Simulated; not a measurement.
# Y₂Mn₂O₇: constrained or rigid moments?

Y₂Mn₂O₇ (space group Fd3̄m, No. 227), with a = 9.910 Å. Both sets of couplings belong to the same ferromagnetic state, calculated with the PBEsol+U functional (a plane-wave cutoff of 420 eV and 4 × 4 × 4 k-points), with U = 4 eV on Mn d. One comes from small turns of the moments, whose directions were held while everything else could respond; the other from the magnetic force theorem: the moments turn rigidly by small angles and nothing else responds. Energies follow E = −Σ J(ij) e(i)·e(j) with each pair counted twice, so J > 0 favours parallel moments.

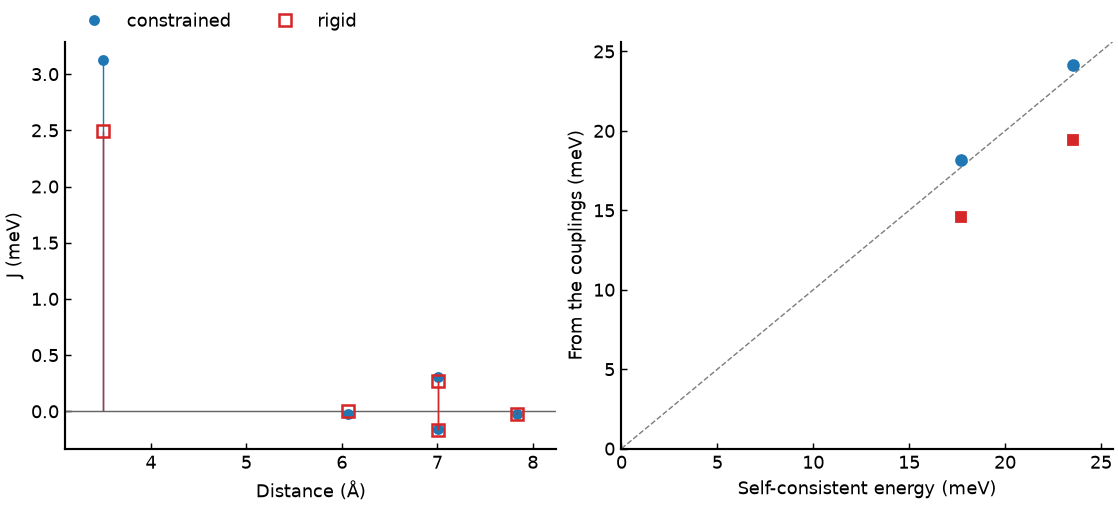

At 3.50 Å, where coupling is strongest, J is 3.12 meV with constrained and 2.49 meV with rigid moments. The second plot sets the energies of two other collinear orders, as the couplings predict them, against self-consistent runs (all per magnetic atom and from this state). The constrained set is off by 0.61 meV at most, the rigid one by 4.13 meV, and the constrained set is closer for every order. Rigid moments are the cheaper approximation; they can miss the size of a coupling and at times its sign. This is the order of the calculation; it isn't set against experiment here.

What the underlying runs cost (PBEsol+U, spin-polarised, Y2Mn2O7, 22 atoms, k-mesh 4×4×4, cutoff 420 eV), all on 1 × NVIDIA GB200 with 32 threads of Arm Neoverse V2, shared host:

| run | runs | wall time |
| --- | --- | --- |
| SCF | 2 | 2.3 s each |
| SCF, exchange couplings and bands, from a saved state | 2 | 5.3 to 18 s each |

Each time is that of one step. Some steps read the files of earlier runs, which need not all be listed here.
